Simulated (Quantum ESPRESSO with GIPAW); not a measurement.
# ¹⁹F NMR spectrum of Rb₂KInF₆, calculated

Rb₂KInF₆, tetragonal, space group I4/m (No. 87). Shieldings were computed by the GIPAW method with PBEsol in Quantum ESPRESSO, after the atoms had been relaxed in the given cell. Shifts (zero: CFCl₃) follow from the shieldings by a line fitted to 14 measured values of other solids, which scatter about it by 7.1 ppm. The spectrum is drawn from the tensors for spinning at 60 kHz in 14.1 T, with lines 2.0 ppm wide; couplings between nuclei are left out.

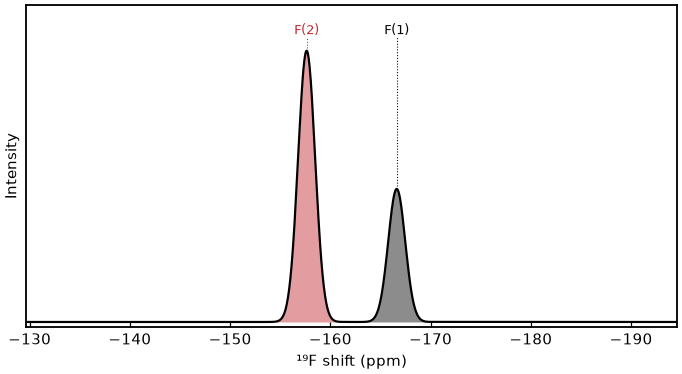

| site | neighbours | atoms in the computed cell | shift (ppm) |
| --- | --- | --- | --- |
| F(2) | one In, one K and four Rb at 2.10 to 3.64 Å | 4 | −157.6 |
| F(1) | one In, one K and four Rb at 2.08 to 3.22 Å | 2 | −166.6 |

Each line's area counts the atoms of its site, here 2 : 1 from left to right. F(1) is the most shielded site and therefore stands farthest to the right. Spinning sidebands, none over 1 % of the strongest line, lie outside the window. Spin–orbit coupling, which In would call for, is left out.

Wall times in the study that this comes from, which may hold more runs than are used here (PBEsol, KRb2InF6, 10 atoms, k-mesh 4×4×4, cutoff 55 Ry), all on 4 MPI ranks of Arm Neoverse V2, shared host:

| program | run | wall time |
| --- | --- | --- |
| Quantum ESPRESSO's pw.x | SCF | 51 s |
| Quantum ESPRESSO's gipaw.x | NMR shieldings | 10 min |

Each time is that of one step. Some steps read the files of earlier runs, which need not all be listed here.

[This study's Quantum ESPRESSO runs used a patched development version (8.0dev).]
